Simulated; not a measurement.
# Single-point calculation of CH5NOSi

- system: CH5NOSi
- method: RKS wB97M-V/def2-TZVPP

The geometry comes from this level: PBE0-D4/def2-TZVP.

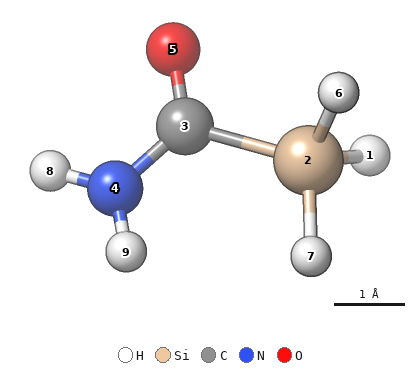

Fig. 1: The structure (ball-and-stick view, seen at a tilt; atoms are numbered from 1 in the order of the input). Bond lengths as drawn: C–N 1.35 Å, C–O 1.22 Å, C–Si 1.92 Å, H–N 1.00 to 1.01 Å and H–Si 1.48 to 1.49 Å.

Input
```yaml
crystal:
  periodic: [false, false, false]
  atoms:
    - {symbol: H, position_ang: [1.664288, -1.098783, -0.546626]}
    - {symbol: Si, position_ang: [0.691888, -0.852859, 0.543873]}
    - {symbol: C, position_ang: [-0.841002, 0.015184, -0.227699]}
    - {symbol: N, position_ang: [-2.049713, -0.586605, -0.127032]}
    - {symbol: O, position_ang: [-0.681533, 1.083369, -0.786375]}
    - {symbol: H, position_ang: [1.265939, 0.065519, 1.554907]}
    - {symbol: H, position_ang: [0.328419, -2.145544, 1.190994]}
    - {symbol: H, position_ang: [-2.856450, -0.135286, -0.530531]}
    - {symbol: H, position_ang: [-2.163428, -1.468737, 0.337824]}
basis:
  gaussian: {orbitals: def2-TZVPP}
hamiltonian: {xc: {name: wB97M-V}}
```

Hardware: 8 threads of Arm Neoverse V1, 23 GiB of memory available, shared host.

Launch command:
```bash
dft run in.yaml --threads 8 --pin off --events-out ev --progress --plain --max-ram 19148MiB
```

Output
```
Functional definition: wB97M-V
  name "wB97M-V"
  cite "Mardirossian & Head-Gordon, J. Chem. Phys. 144, 214110 (2016) doi:10.1063/1.4952647"
  cite "Becke, J. Chem. Phys. 107, 8554 (1997) doi:10.1063/1.475007"
  cite "Vydrov & Van Voorhis, J. Chem. Phys. 133, 244103 (2010) doi:10.1063/1.3521275"
  # Of w^i u^j: cxij and so on, Table III.
  parameter omega = 0.3/bohr
  parameter cx = 0.15
  parameter cx01 = 1.007
  parameter cx10 = 0.259
  parameter css00 = 0.443
  parameter css04 = -1.437
  parameter css10 = -4.535
  parameter css20 = -3.390
  parameter css43 = 4.278
  parameter cos00 = 1.000
  parameter cos10 = 1.358
  parameter cos20 = 2.924
  parameter cos21 = -8.812
  parameter cos60 = -1.390
  parameter cos61 = 9.142
  parameter b = 6.0
  parameter c = 0.01
  gx(w, u) = 1 - cx + cx01*u + cx10*w
  gss(w, u) = css00 + css04*u^4 + css10*w + css20*w^2 + css43*w^4*u^3
  gos(w, u) = cos00 + cos10*w + (cos20 + cos21*u)*w^2 + (cos60 + cos61*u)*w^6
  exchange = spin_sum(e_x_unif_sr(omega)*gx(b97_w, b97_u_x)) + cx*exact_x_sr(omega) + exact_x_lr(omega)
  correlation = spin_sum(e_c_pw_mod_same_spin*gss(b97_w, b97_u_same))
      + integral(e_c_pw_mod_opposite_spin*gos(b97_w_opposite, b97_u_opposite)) + vv10(b, c)
1072 factors; their error is unknown
253 factors; integrals over basis functions are off by at most 1.2e-5 eV
mean field evaluation 1: about -12527.9464 eV, gradient 5.3e1 eV
mean field evaluation 2: about -12526.9020 eV, gradient 6.1e1 eV
mean field evaluation 4: about -12532.9566 eV, gradient 3.0e0 eV
mean field evaluation 8: about -12532.9844 eV, gradient 6.3e-2 eV
mean field evaluation 16: about -12532.9922 eV, gradient 2.5e-5 eV
mean field -12532.99221857 eV, -460.5789688651 hartree, gradient 2.5e-5 eV, S^2 0.000000; 0 other end points of the search recorded, 0 dependent functions left out
reference -12532.99226616 eV, -460.5789706140 hartree; 20, 20 occupied and 185, 185 virtual orbitals, 1072 factors
Total energy: -12532.99226616 eV, -460.5789706140 hartree
```

Key numbers

- outcome: converged
- total energy: −12532.9923 eV
- SCF solution under orbital rotations: stable
- wall time: 3 s (CPU time 21 s)
- peak memory: 0.53 GiB
